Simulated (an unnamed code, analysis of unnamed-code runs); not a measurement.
# MgB2C2 (Pnnm): C_i (7-fold void), q = −2

How does the lattice of MgB2C2 (Pnnm) respond to C_i (7-fold void) at charge −2, and which states lie at the filling edge? The model is a cell of 60 host atoms with 1 C put in.

Main program and level: unnamed code; plane-wave PAW DFT, PBEsol; relaxation and single points of a defect supercell at fixed charge in a uniform background.

## (1) Set-up

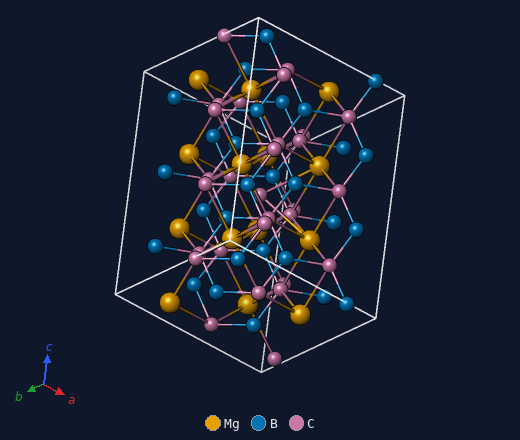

Start, viewed from a free direction; magnesium orange, boron blue, carbon pink. Some periodic images of atoms are drawn too.

The cell holds 61 atoms: 12 Mg, 24 B and 25 C. Cell: a = 8.528 Å, b = 8.528 Å, c = 8.298 Å, α = 90.0°, β = 90.0°, γ = 65.6°. It derives from MgB2C2 (space group Pnnm). Nearest the centre at fractional (0.770, 0.185, 0.168): C61 at 0.00 Å, C15 at 2.12 Å, B32 at 2.12 Å, C13 at 2.12 Å, B6 at 2.12 Å, B12 at 2.13 Å, C38 at 2.25 Å, C18 at 2.26 Å. The cell carries charge −2.

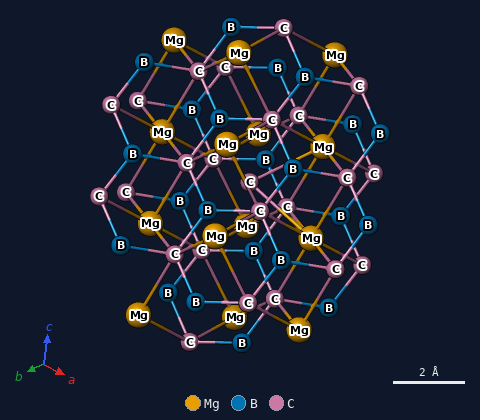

The atoms within 5 Å of the centre.

Structure file:

```xyz
61
Lattice="4.6171 7.1705 0.0000 -4.6171 7.1705 0.0000 0.0000 0.0000 8.2978" Properties=species:S:1:pos:R:3 pbc="T T T"
Mg   -2.3086    3.5853    1.3830
Mg    2.3086    3.5853    1.3830
Mg    0.0000    0.0000    0.0000
Mg    0.0000    7.1705    0.0000
B    -0.5350    5.2316    1.3830
B    -0.5350   12.4022    1.3830
B     0.5350    1.9389    1.3830
B     0.5350    9.1095    1.3830
B    -1.7736    8.8169    0.0000
B     2.8435    8.8169    0.0000
B    -2.8435    5.5242    0.0000
B     1.7736    5.5242    0.0000
C    -0.9958    1.5834    1.3830
C    -0.9958    8.7539    1.3830
C     0.9958    5.5872    1.3830
C     0.9958   12.7577    1.3830
C    -1.3127    5.1686    0.0000
C     3.3044    5.1686    0.0000
C    -3.3044    9.1724    0.0000
C     1.3127    9.1724    0.0000
Mg   -2.3086    3.5853    4.1489
Mg    2.3086    3.5853    4.1489
Mg    0.0000    0.0000    2.7659
Mg    0.0000    7.1705    2.7659
B    -0.5350    5.2316    4.1489
B    -0.5350   12.4022    4.1489
B     0.5350    1.9389    4.1489
B     0.5350    9.1095    4.1489
B    -1.7736    8.8169    2.7659
B     2.8435    8.8169    2.7659
B    -2.8435    5.5242    2.7659
B     1.7736    5.5242    2.7659
C    -0.9958    1.5834    4.1489
C    -0.9958    8.7539    4.1489
C     0.9958    5.5872    4.1489
C     0.9958   12.7577    4.1489
C    -1.3127    5.1686    2.7659
C     3.3044    5.1686    2.7659
C    -3.3044    9.1724    2.7659
C     1.3127    9.1724    2.7659
Mg   -2.3086    3.5853    6.9148
Mg    2.3086    3.5853    6.9148
Mg    0.0000    0.0000    5.5318
Mg    0.0000    7.1705    5.5318
B    -0.5350    5.2316    6.9148
B    -0.5350   12.4022    6.9148
B     0.5350    1.9389    6.9148
B     0.5350    9.1095    6.9148
B    -1.7736    8.8169    5.5318
B     2.8435    8.8169    5.5318
B    -2.8435    5.5242    5.5318
B     1.7736    5.5242    5.5318
C    -0.9958    1.5834    6.9148
C    -0.9958    8.7539    6.9148
C     0.9958    5.5872    6.9148
C     0.9958   12.7577    6.9148
C    -1.3127    5.1686    5.5318
C     3.3044    5.1686    5.5318
C    -3.3044    9.1724    5.5318
C     1.3127    9.1724    5.5318
C     2.7017    6.8437    1.3918
```

Screening for the image-charge correction: ε∞ = (10.49, 6.47, 9.36), ε0 = (15.97, 10.30, 13.23), from a response run on this crystal (DFPT, PBEsol) at that run's own cell.

The cell's shortest repeat is 8.3 Å.

## (2) Relaxing the atoms, PBEsol

Each atom starts 0.05 Å or so off its site in a random direction: a symmetric start keeps its symmetry, and would miss off-centre moves and Jahn–Teller distortions. Forces are taken at the zone centre alone. The cell holds 2 electrons more than the neutral one, with a uniform background that keeps it neutral on the whole.

Input file qm2.relax_smeared/input.yaml:

```yaml
crystal:
  lattice:
    - [4.61713647, 7.17054466, 0.0]
    - [-4.61713647, 7.17054466, 0.0]
    - [0.0, 0.0, 2.76592291]
  atoms:
    - { symbol: Mg, position: [0.0, 0.5, 0.5] }
    - { symbol: Mg, position: [0.5, 0.0, 0.5] }
    - { symbol: Mg, position: [0.0, 0.0, 0.0] }
    - { symbol: Mg, position: [0.5, 0.5, 0.0] }
    - { symbol: B, position: [0.30686821, 0.42273103, 0.5] }
    - { symbol: B, position: [0.80686821, 0.92273103, 0.5] }
    - { symbol: B, position: [0.19313179, 0.07726897, 0.5] }
    - { symbol: B, position: [0.69313179, 0.57726897, 0.5] }
    - { symbol: B, position: [0.42273103, 0.80686821, 0.0] }
    - { symbol: B, position: [0.92273103, 0.30686821, 0.0] }
    - { symbol: B, position: [0.07726897, 0.69313179, 0.0] }
    - { symbol: B, position: [0.57726897, 0.19313179, 0.0] }
    - { symbol: C, position: [0.002565, 0.21825059, 0.5] }
    - { symbol: C, position: [0.502565, 0.71825059, 0.5] }
    - { symbol: C, position: [0.497435, 0.28174941, 0.5] }
    - { symbol: C, position: [0.997435, 0.78174941, 0.5] }
    - { symbol: C, position: [0.21825059, 0.502565, 0.0] }
    - { symbol: C, position: [0.71825059, 0.002565, 0.0] }
    - { symbol: C, position: [0.28174941, 0.997435, 0.0] }
    - { symbol: C, position: [0.78174941, 0.497435, 0.0] }
  supercell: [1, 1, 3]
  defects:
    - { interstitial: { symbol: C, position: [0.769781, 0.184633, 0.167734] } }
total_charge: -2
basis:
  ecutwfc: 420
  xc_grid: 2
hamiltonian:
  xc: pbesol
  pseudopotentials: { kind: paw, paw: { folder: soft_1 }, xc_functional: pbe }
kpoints:
  mp_grid: { grid: [1, 1, 1] }
scf:
  occupations: { method: fermi_dirac, width: 0.01 }
  max_iter: 100
output:
  forces: true
  charged_corrections:
    epsilon: [10.49, 6.47, 9.36]
    static_epsilon: [15.97, 10.3, 13.23]
relax:
  f_tol: 0.01
  max_steps: 80
  random_displacement: { amplitude: 0.05, seed: 3537 }
checkpoint:
  write: "../qm2.relax_smeared.run"
  compress: false
  write_wavefunctions: true
  write_every: 100000
```

Started as:

```bash
$ dft run input.yaml --threads 4 --pin off --max-ram 7536MiB --backend cpu --events-out ev --progress --plain --runs-dir out
```

Numbers of over 12 decimals in the logs are rounded to 6 here.

The log of the run:

```text
[... repeated set-up lines and file paths are left out, and long positions are rounded to six places ...]
Engine: dft, aarch64-unknown-linux-gnu
Pseudopotentials: kind: paw
Pseudopotential: Mg, paw, valence charge 10, recommended cutoff 420 eV (normal), soft_1/Mg.paw
Pseudopotential: B, paw, valence charge 3, recommended cutoff 420 eV (normal), soft_1/B.paw
Pseudopotential: C, paw, valence charge 4, recommended cutoff 420 eV (normal), soft_1/C.paw
Functional definition: PBEsol
  exchange = pbesol_x
  correlation = pbesol_c
Crystal: 61 atoms, lattice volume = 549.435 Å³
Basis set: ecut = 420 eV, 10723 PW (Γ), exchange–correlation on 120×120×120 points (8 copies of the dense FFT grid, shifted against one another)
Bands: 208, of which v1, the nominal top of the filled ones, is band 147 counted from 1 (146 counted from 0)
Symmetry: 1 space group operations
k-points: 1
Non-local potential: Mg, projectors of the file, l = 0: 3, l = 1: 2, l = 2: 1
Non-local potential: B, projectors of the file, l = 0: 2, l = 1: 2, l = 2: 1
Non-local potential: C, projectors of the file, l = 0: 2, l = 1: 2, l = 2: 1
PAW form: soft (Blöchl's): semilocal exchange-correlation on the pseudo side does not see the compensation charge
PAW frozen core: Mg, regenerated for the run's functional, and the local potential with it (the file was generated under x = pbe(κ = 0.804, μ = 0.219515), c = pbe(β = 0.066725))
PAW frozen core: B, regenerated for the run's functional, and the local potential with it (the file was generated under x = pbe(κ = 0.804, μ = 0.219515), c = pbe(β = 0.066725))
PAW frozen core: C, regenerated for the run's functional, and the local potential with it (the file was generated under x = pbe(κ = 0.804, μ = 0.219515), c = pbe(β = 0.066725))
PAW one-centre angular grid: Mg, 110 points (default); XC on 64 Gauss nodes
PAW one-centre angular grid: B, 110 points (default); XC on 64 Gauss nodes
PAW one-centre angular grid: C, 110 points (default); XC on 64 Gauss nodes
Initial density: superposition of atomic densities (chi_scale 0.1, normalization cell, long waves kept (reshape's long-wave potential 0.11 eV rms))
Initial wavefunctions: pseudopotential atomic-orbital guess
Functional: x = pbesol(κ = 0.804, μ = 0.123457), c = pbesol(β = 0.046)
SCF iter   1: F=—  HF=-32784.789669 eV  |F-HF|=—  |Δ(HF+E_count)|=         —  Δρ=1.05e-1  dr2=8.10e1  ethr=3.10e-3  ⟨swp⟩=6.0  Hψ=880  notcnv=0  defer=16
preconditioner: auto → Resta (q_TF=auto, 2.458 Å⁻¹)  ε∞=3.9  [insulator: Δε(μ)=0.229 eV  Ē_g=13.002 eV  σ=0.010 eV  W_gap=1.00  n_scr=148 (ndim 8)  ℏωp=22.3 eV  f_vac=0.000  D(μ)=0.00/eV (n_scr^D=0)  ε∞_Penn≈3.9]
SCF iter   2: F=—  HF=-32765.194902 eV  |F-HF|=—  |Δ(HF+E_count)|=    1.96e1  Δρ=5.34e-2  dr2=2.16e1  ethr=3.10e-3  ⟨swp⟩=3.0  Hψ=350  notcnv=0  defer=53
SCF iter   3: F=—  HF=-32757.695858 eV  |F-HF|=—  |Δ(HF+E_count)|=    7.50e0  Δρ=6.32e-3  dr2=2.80e-1  ethr=3.10e-3  ⟨swp⟩=3.0  Hψ=352  notcnv=0  defer=52
SCF iter   4: F=—  HF=-32757.648416 eV  |F-HF|=—  |Δ(HF+E_count)|=   4.74e-2  Δρ=1.44e-3  dr2=1.50e-2  ethr=9.53e-5  ⟨swp⟩=3.0  Hψ=228  notcnv=0  defer=52
SCF iter   5: F=—  HF=-32757.650984 eV  |F-HF|=—  |Δ(HF+E_count)|=   2.57e-3  Δρ=3.72e-4  dr2=8.77e-4  ethr=5.11e-6  ⟨swp⟩=2.0  Hψ=297  notcnv=0  defer=52
SCF iter   6: F=—  HF=-32757.651367 eV  |F-HF|=—  |Δ(HF+E_count)|=   3.83e-4  Δρ=9.75e-5  dr2=5.97e-5  ethr=2.98e-7  ⟨swp⟩=2.0  Hψ=355  notcnv=0  defer=52
SCF iter   7: F=—  HF=-32757.651385 eV  |F-HF|=—  |Δ(HF+E_count)|=   1.79e-5  Δρ=2.19e-5  dr2=3.90e-6  ethr=2.03e-8  ⟨swp⟩=2.0  Hψ=303  notcnv=0  defer=52
SCF iter   8: F=-32757.651385 eV  HF=-32757.651385 eV  |F-HF|=3.51e-8  |Δ(HF+E_count)|=   4.26e-7  Δρ=4.51e-6  dr2=1.23e-7  ethr=8.50e-10  ⟨swp⟩=4.0  Hψ=561  notcnv=0
SCF 1 converged in 8 iterations: F = -32757.651385 eV  dr2 = 1.23e-7
  greatest PAW one-centre occupation: 1.000 electrons in one spin orbital (limit 2), on the Mg atom at site 41 (counted from 0), in its partial waves of l = 0
relax step   1: F+E_penalty+E_count = -32757.65138501 eV  Δ(F+E_penalty+E_count) = +0.000e0 eV  max|allowed force component| = 4.022e0 eV/Å  Δτ_max = 0.0000 Å  (8 SCF iters, dr2 threshold 2.50e-6 eV, accepted)
[... the SCF cycles and remarks between the steps are left out from here to the last step ...]
relax step   2: F+E_penalty+E_count = -32760.41720790 eV  Δ(F+E_penalty+E_count) = -2.766e0 eV  max|allowed force component| = 2.033e0 eV/Å  Δτ_max = 0.1644 Å  (6 SCF iters, dr2 threshold 1.00e-4 eV, accepted)
relax step   3: F+E_penalty+E_count = -32761.20017246 eV  Δ(F+E_penalty+E_count) = -7.830e-1 eV  max|allowed force component| = 5.529e-1 eV/Å  Δτ_max = 0.1398 Å  (6 SCF iters, dr2 threshold 1.00e-4 eV, accepted)
relax step   4: F+E_penalty+E_count = -32761.31117627 eV  Δ(F+E_penalty+E_count) = -1.110e-1 eV  max|allowed force component| = 8.377e-1 eV/Å  Δτ_max = 0.0467 Å  (6 SCF iters, dr2 threshold 2.26e-5 eV, accepted)
relax step   5: F+E_penalty+E_count = -32761.59795815 eV  Δ(F+E_penalty+E_count) = -2.868e-1 eV  max|allowed force component| = 1.651e0 eV/Å  Δτ_max = 0.1947 Å  (6 SCF iters, dr2 threshold 5.19e-5 eV, accepted)
relax step   6: F+E_penalty+E_count = -32762.00075165 eV  Δ(F+E_penalty+E_count) = -4.028e-1 eV  max|allowed force component| = 1.989e0 eV/Å  Δτ_max = 0.2000 Å  (6 SCF iters, dr2 threshold 1.00e-4 eV, accepted)
relax step   7: F+E_penalty+E_count = -32762.53897909 eV  Δ(F+E_penalty+E_count) = -5.382e-1 eV  max|allowed force component| = 1.428e0 eV/Å  Δτ_max = 0.1979 Å  (6 SCF iters, dr2 threshold 1.00e-4 eV, accepted)
relax step   8: F+E_penalty+E_count = -32763.08685259 eV  Δ(F+E_penalty+E_count) = -5.479e-1 eV  max|allowed force component| = 1.686e0 eV/Å  Δτ_max = 0.1925 Å  (6 SCF iters, dr2 threshold 1.00e-4 eV, accepted)
relax step   9: F+E_penalty+E_count = -32763.37427907 eV  Δ(F+E_penalty+E_count) = -2.874e-1 eV  max|allowed force component| = 1.166e0 eV/Å  Δτ_max = 0.2000 Å  (6 SCF iters, dr2 threshold 1.00e-4 eV, accepted)
relax step  10: F+E_penalty+E_count = -32763.50412144 eV  Δ(F+E_penalty+E_count) = -1.298e-1 eV  max|allowed force component| = 4.882e-1 eV/Å  Δτ_max = 0.2000 Å  (6 SCF iters, dr2 threshold 1.00e-4 eV, accepted)
relax step  11: F+E_penalty+E_count = -32763.54510415 eV  Δ(F+E_penalty+E_count) = -4.098e-2 eV  max|allowed force component| = 4.458e-1 eV/Å  Δτ_max = 0.0437 Å  (6 SCF iters, dr2 threshold 4.18e-5 eV, accepted)
relax step  12: F+E_penalty+E_count = -32763.55674212 eV  Δ(F+E_penalty+E_count) = -1.164e-2 eV  max|allowed force component| = 2.321e-1 eV/Å  Δτ_max = 0.0628 Å  (5 SCF iters, dr2 threshold 3.48e-5 eV, accepted)
relax step  13: F+E_penalty+E_count = -32763.56927680 eV  Δ(F+E_penalty+E_count) = -1.253e-2 eV  max|allowed force component| = 6.479e-2 eV/Å  Δτ_max = 0.0314 Å  (6 SCF iters, dr2 threshold 1.46e-5 eV, accepted)
relax step  14: F+E_penalty+E_count = -32763.55832760 eV  Δ(F+E_penalty+E_count) = +1.095e-2 eV  max|allowed force component| = 2.688e-1 eV/Å  Δτ_max = 0.0295 Å  (6 SCF iters, dr2 threshold 3.27e-7 eV, rejected (line search))
relax step  15: F+E_penalty+E_count = -32763.57129461 eV  Δ(F+E_penalty+E_count) = -2.018e-3 eV  max|allowed force component| = 5.150e-2 eV/Å  Δτ_max = 0.0139 Å  (6 SCF iters, accepted)
relax step  16: F+E_penalty+E_count = -32763.57184828 eV  Δ(F+E_penalty+E_count) = -5.537e-4 eV  max|allowed force component| = 5.444e-2 eV/Å  Δτ_max = 0.0067 Å  (6 SCF iters, dr2 threshold 2.07e-7 eV, accepted)
relax step  17: F+E_penalty+E_count = -32763.57196091 eV  Δ(F+E_penalty+E_count) = -1.126e-4 eV  max|allowed force component| = 4.221e-3 eV/Å  Δτ_max = 0.0018 Å  (6 SCF iters, dr2 threshold 1.87e-6 eV, accepted)
iter 1 solved again at ethr=1.00e-12 eV; its pass at ethr=3.10e-3 eV (dr2=1.11e-9 eV) is discarded
SCF iter   1: F=—  HF=-32763.572079 eV  |F-HF|=—  |Δ(HF+E_count)|=         —  Δρ=6.16e-7  dr2=1.11e-9  ethr=1.00e-12  ⟨swp⟩=2.0  Hψ=725  notcnv=0  defer=53
SCF iter   2: F=—  HF=-32763.571961 eV  |F-HF|=—  |Δ(HF+E_count)|=   1.18e-4  Δρ=2.90e-7  dr2=2.33e-10  ethr=1.00e-12  ⟨swp⟩=2.0  Hψ=647  notcnv=0
iter 3 did not close the SCF: its close was put off for the readings that it lacked (scf_convergence_deferred on its scf_iter line)
SCF iter   3: F=-32763.571961 eV  HF=-32763.571961 eV  |F-HF|=4.37e-11  |Δ(HF+E_count)|=  6.55e-11  Δρ=1.96e-7  dr2=1.12e-10  ethr=1.00e-12  ⟨swp⟩=1.0  Hψ=155  notcnv=0  defer=53
iter 4 did not close the SCF: its close was put off for the readings that it lacked (scf_convergence_deferred on its scf_iter line)
SCF iter   4: F=-32763.571961 eV  HF=-32763.571961 eV  |F-HF|=1.09e-11  |Δ(HF+E_count)|=  6.18e-11  Δρ=6.58e-8  dr2=1.57e-11  ethr=1.00e-12  ⟨swp⟩=1.0  Hψ=155  notcnv=0  defer=53
iter 5 did not close the SCF: its close was put off for the readings that it lacked (scf_convergence_deferred on its scf_iter line)
SCF iter   5: F=-32763.571961 eV  HF=-32763.571961 eV  |F-HF|=1.46e-11  |Δ(HF+E_count)|=  3.64e-12  Δρ=8.53e-9  dr2=1.63e-13  ethr=1.00e-12  ⟨swp⟩=1.0  Hψ=155  notcnv=0  defer=53
iter 6 did not close the SCF: its close was put off for the readings that it lacked (scf_convergence_deferred on its scf_iter line)
SCF iter   6: F=-32763.571961 eV  HF=-32763.571961 eV  |F-HF|=7.28e-12  |Δ(HF+E_count)|=  7.28e-12  Δρ=4.02e-9  dr2=4.62e-14  ethr=1.00e-12  ⟨swp⟩=1.0  Hψ=155  notcnv=0  defer=53
SCF iter   7: F=-32763.571961 eV  HF=-32763.571961 eV  |F-HF|=1.09e-11  |Δ(HF+E_count)|=    0.00e0  Δρ=2.65e-9  dr2=2.39e-14  ethr=1.00e-12  ⟨swp⟩=1.0  Hψ=367  notcnv=0
SCF 18 converged in 7 iterations: F = -32763.571961 eV  dr2 = 2.39e-14
relax step  18: F+E_penalty+E_count = -32763.57196091 eV  Δ(F+E_penalty+E_count) = +0.000e0 eV  max|allowed force component| = 4.221e-3 eV/Å  Δτ_max = 0.0000 Å  (7 SCF iters, accepted)
NSCF: frozen V_eff on 1 k-points
the band table was solved once a step of the walk had ended and its energy, with any forces and stress, was formed, with the checks that follow a solve (924 applications of the Hamiltonian). They found nothing against the state; [...]
SCF converged after 7 iterations
Free energy (F): -32763.571961 eV
Harris-Foulkes:  -32763.571961 eV  (|F-HF|=1.09e-11)
Internal energy: -32763.571961 eV  (E = F + TS)
E sigma→0 (E₀):  -32763.571961 eV
Fermi energy:    9.117260 eV
--- Per-component energies (eV) ---
  E_band       = -3598.701319
  E_kinetic    = 4293.049391
  E_local      = -23502.520124  (includes V_loc(G=0)·N_el)
  E_nonlocal   = 3121.454074
  E_hartree    = 8034.236536
  E_xc         = -2308.880607
  E_vxc        = -2834.431939  (∫ρ·V_xc dr)
  E_paw        = -7671.445523  (= ΣΔE_a)
  E_vpaw       = -744.724815  (= ΣTr[D̂ρ^β])
  E_aug_tail   = -0.000982  (compensation charges beyond the density's cutoff)
  E_ewald      = -14731.051648
  E_core_change = 1.586922  (= ΣΔE_core)
  E_smearing   = -0.000000  (= −TS)
  E_closure    = 0.000000  (closes the sum)
  E_deformation_potential = -33.609243  (in the stress; not in F)
  Σ components = -32763.571961   (vs F -32763.571961, Δ=0.00e0)
--- Forces (eV/Å), atoms counted from 1 ---
  atom   1  Mg     0.00285276     0.00169324     0.00079135
  atom   2  Mg     0.00034712    -0.00124996    -0.00015847
  atom   3  Mg    -0.00003289     0.00049110     0.00028208
  [... 2 atoms left out ...]
  atom   6  B      0.00178914    -0.00108650    -0.00007351
  [... 5 atoms left out ...]
  atom  12  B     -0.00140470     0.00028605    -0.00100681
  atom  13  C     -0.00094243     0.00012400     0.00005762
  [... 1 atom left out ...]
  atom  15  C      0.00126392     0.00064744     0.00027618
  [... 2 atoms left out ...]
  atom  18  C      0.00149820     0.00111325     0.00108716
  [... 4 atoms left out ...]
  atom  23  Mg     0.00012365     0.00035990    -0.00059802
  [... 8 atoms left out ...]
  atom  32  B     -0.00152649     0.00065469     0.00035407
  [... 5 atoms left out ...]
  atom  38  C      0.00143766     0.00130846    -0.00062684
  [... 22 atoms left out ...]
  atom  61  C     -0.00422083     0.00383742     0.00045903
  max |Σ_I F_I| component: 5.57e-7 eV/Å
--- Charged-cell corrections in eV (Makov–Payne, q = -2.000 e, ε = [15.970, 10.300, 13.230]) ---
  F (periodic)     = -32763.571961  (uncorrected; the corrections below are reported, never added to it)
  E_corr1          = +0.775152  (monopole, q²α_M/2ε̄L, of the cell on which ε is isotropic)
  F Makov-Payne    = -32762.796809  (F + E_corr1; no measured alignment; for a localised charge, not one spread in a band: unchecked)
  no potential alignment in this run, which stands beside a crystal: run the host's input off dft write-host-input, and read the two finished runs by dft place-levels (neither reads a slab, a wire or a sheet, whose cell leaves a vacuum)
--- Band table (eV) ---
  k-point 0: bands = ["-66.8216", "-66.8191", "-66.8185", "-66.7960", [... 200 left out ...] "17.0706", "17.1728", "17.2836", "17.3226"]
--- Relaxed structure (18 steps of the walk, 17 accepted, 0 SCFs on fresh bases) ---
  F+E_penalty+E_count = -32763.57196091 eV   max|allowed force component| = 4.221e-3 eV/Å
  atoms:
    - { symbol: Mg, position: [-0.024168, 0.534385, 0.166881] }
    - { symbol: Mg, position: [0.498055, -0.010359, 0.166889] }
    - { symbol: Mg, position: [-0.005561, -0.004040, -0.001121] }
    [... 2 atoms left out ...]
    - { symbol: B, position: [0.800567, 0.917648, 0.166888] }
    [... 5 atoms left out ...]
    - { symbol: B, position: [0.570667, 0.187256, 0.000434] }
    - { symbol: C, position: [0.059256, 0.273144, 0.166888] }
    [... 1 atom left out ...]
    - { symbol: C, position: [0.493216, 0.275282, 0.166889] }
    [... 2 atoms left out ...]
    - { symbol: C, position: [0.710945, -0.007326, -0.000261] }
    [... 4 atoms left out ...]
    - { symbol: Mg, position: [-0.005567, -0.004031, 0.334906] }
    [... 8 atoms left out ...]
    - { symbol: B, position: [0.570665, 0.187256, 0.333347] }
    [... 5 atoms left out ...]
    - { symbol: C, position: [0.710944, -0.007327, 0.334036] }
    [... 22 atoms left out ...]
    - { symbol: C, position: [0.921767, 0.197431, 0.166885] }
```

Run time: 46 s. Hardware: 4 threads of Arm Neoverse V2, shared host; peak memory 0.69 GiB.

[end of part 1 of 2]

[Logs are printed without paths, hosts, clocks, repeated set-up lines and the standing remarks that a program may print on its own settings, such as how far it seeks lower states.]

[Hosts, paths, dates, database ids (printed as entryN), source tags and the programs' standing remarks are cut or masked in the printed files.]

[A defect's name tells the site on which it was built; relaxed atoms can leave that site.]

[For some hosts the program warned that the k-mesh of the response run may be too coarse for force constants and the static dielectric constant; such warnings are not shown here.]
